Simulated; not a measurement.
# BaAs2Ru2 (I4/mmm): heat capacity C_V against temperature, fitted and tested on a withheld row

System: BaAs2Ru2 (I4/mmm), 1 Ba, 2 As and 2 Ru in the cell. Cell as run: a = 6.700, b = 6.700, c = 6.700 Å, angles 144.0, 144.0, 51.9°, 5 atoms. From the study “BaAs2Ru2 (I4/mmm): from the cell to its phonons”.

Method: DFT PBEsol, scalar-relativistic, plane waves, PAW; PAW set soft_1. Settings shared by all rows: cutoff 420 eV, 12×12×12 k-mesh, 4×4×4 q-mesh, Methfessel-Paxton occupations, smearing width 0.2 eV, PAW set soft 1. The program's warnings: phonon interpolation lacks quadrupole term. Spin-orbit coupling is left out, which can matter for the heavy elements here. A phonon run warned that its eigensolver left some bands unconverged in a pass. These are harmonic frequencies at zero temperature: anharmonic shifts, linewidths and thermal expansion are left out.

Harmonic thermodynamic functions per atom, from the density of states. Interpolated from a 4×4×4 q mesh.

Results; the value marked ? is withheld:

```tsv
temperature (K)	heat capacity C_V (J/mol-atom/K)
0	0.00
50	7.74
100	15.53
200	21.63
300	23.35
400	?
500	24.35
600	24.52
700	24.64
800	24.71
900	24.76
1000	24.79
```

Fit the rows given and predict the heat capacity C_V at temperature = 400 K.

**Law.** At high temperature the harmonic heat capacity approaches 3R as C_V = 3R (1 − Θ²/20T² + b/T⁴), a parabola in 1/T², with Θ the second-moment Debye temperature. Only rows above 0.85 × 3R are used. In symbols, C_V = c0 + c1 w + c2 w², w = 10⁴/T², with heat capacity C_V in J/mol-atom/K.

**Fit.** Least squares on 8 rows gives c0 = 24.9442, c1 = -15.2243 and c2 = 7.8713.

```tsv
temperature (K)	w	computed	fit	computed − fit
200	0.25	21.63	21.630	0.000
300	0.11111	23.35	23.350	0.000
500	0.04	24.35	24.348	0.002
600	0.027778	24.52	24.527	-0.007
700	0.020408	24.64	24.637	0.003
800	0.015625	24.71	24.708	0.002
900	0.012346	24.76	24.757	0.003
1000	0.01	24.79	24.793	-0.003
```

The intercept, 24.94, stands against 3R = 24.94 J/(mol K). From the linear term, Θ = √(−20 × 10⁴ c1 / c0) = 349 K.

**Prediction.** At temperature = 400 K, w = 0.0625, so the law predicts 24.023 J/mol-atom/K. The computed value is 24.02 J/mol-atom/K, within one unit of its last digit of the prediction. The row lies between fitted rows, so this is an interpolation. The miss is of the size of the rounding of the printed values.

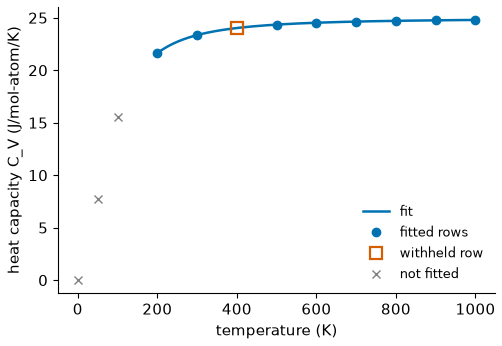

The rows, the fitted law and the withheld row.

Run time: 52 s on 1 × NVIDIA GB200 (shared by up to 2 runs) with 16 threads of Arm Neoverse V2, shared host (DFPT phonons, PBEsol, BaAs2Ru2, 5 atoms, k-mesh 12×12×12, cutoff 420 eV, q-mesh 4×4×4).

[Logs are printed without paths, hosts, clocks, repeated set-up lines and the standing remarks that a program may print on its own settings, such as how far it seeks lower states.]

[Hosts, paths, dates, database ids (printed as entryN), source tags and the programs' standing remarks are cut or masked in the printed files.]
